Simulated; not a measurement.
# How the lattice of Tl takes up heat

Tl, hexagonal, space group P6₃/mmc (No. 194), with a = 3.623 Å and c = 5.516 Å. The phonons behind the curve were computed with PBE by density-functional perturbation theory on 3 × 3 × 2 wavevectors (a plane-wave cutoff of 816 eV and 12 × 12 × 8 k-points).

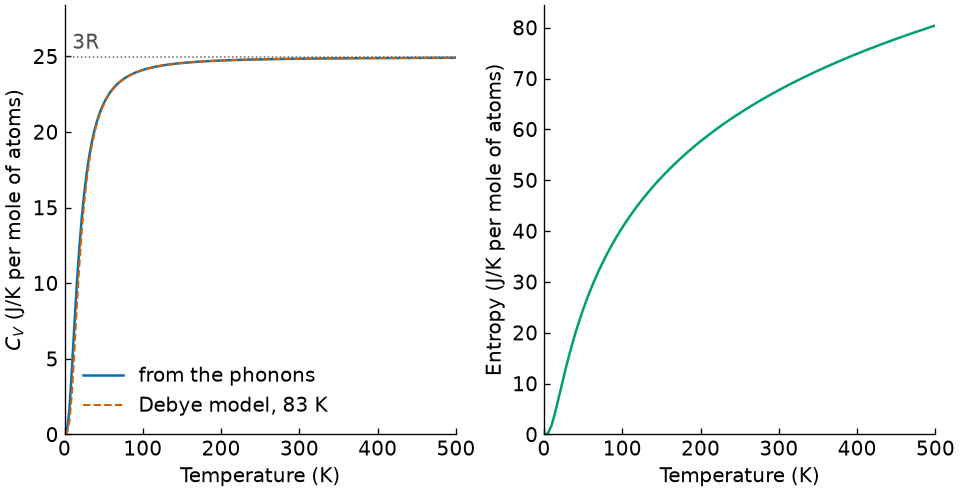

At 300 K the heat capacity is 24.8 J/K per mole of atoms, 100 % of the classical 3R = 24.9. It passes half of the classical value at 19 K. The highest phonon frequency is 83 cm⁻¹, which corresponds to 120 K: far below that temperature the stiffest modes are hardly excited. The dashed line is a Debye model with 83 K, taken from the second moment of the spectrum. It departs most near 12 K, where it is 1.8 J/K lower than the sum over the computed modes. The vibrational entropy at 300 K is 67.8 J/K per mole of atoms. The calculation is harmonic and at constant volume, so a measured heat capacity at constant pressure lies somewhat higher at high temperature.

Measured cost: 7.2 min on 4 threads of Arm Neoverse V2, shared host (DFPT phonons and electron-phonon coupling, PBE, Tl, 2 atoms, k-mesh 12×12×8, cutoff 816.3 eV, q-mesh 3×3×2).
